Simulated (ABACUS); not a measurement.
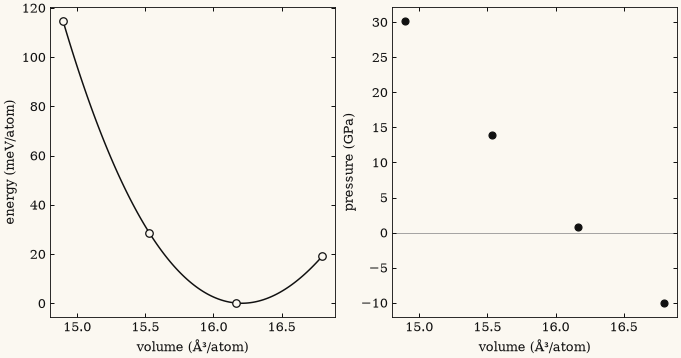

The picture above shows the energy and pressure against volume for W, space group Im-3m (No. 229).

Cell as given: a = 2.741 Å, b = 2.741 Å, c = 2.741 Å, α = 109.47°, β = 109.47°, γ = 109.47°; 1 atom.

Calculation (ABACUS 3.10.1): DFT in plane waves or numerical atomic orbitals with pseudopotentials, no spin polarisation; energies at scaled volumes of the given cell, shape and fractions fixed, counted from the fit's minimum, third-order Birch-Murnaghan fit. Level: PBE.

- k mesh: 11×11×11
- occupations: Fermi–Dirac
- smearing width: 0.05 eV
- potentials: PseudoDojo NC SR 0.5 PBE standard
- wave cutoff: 1361 eV
- density cutoff: 5442 eV
- program settings: basis TZDP

**What equilibrium volume and bulk modulus follow from the curve?**

A third-order Birch–Murnaghan fit gives V0 = 16.21 Å³/atom, B0 = 301 GPa and B′ = 4.0.

**How does the pressure vary with volume?**

It falls from 30.16 GPa at volume 14.90 Å³/atom to −10.06 GPa at 16.80 Å³/atom, and changes sign near 16.21 Å³/atom.

Caveats: home made orbitals.

Cost: 5 timed runs behind this (PBE equation of state) took 3.4 to 15 s of wall time each (median 3.7 s), on 4 MPI ranks of Intel Xeon 6975P-C (Granite Rapids). Launch command: `OMP_NUM_THREADS=1 mpirun -np 4 abacus > log`. The hosts were shared, so the times are rough.
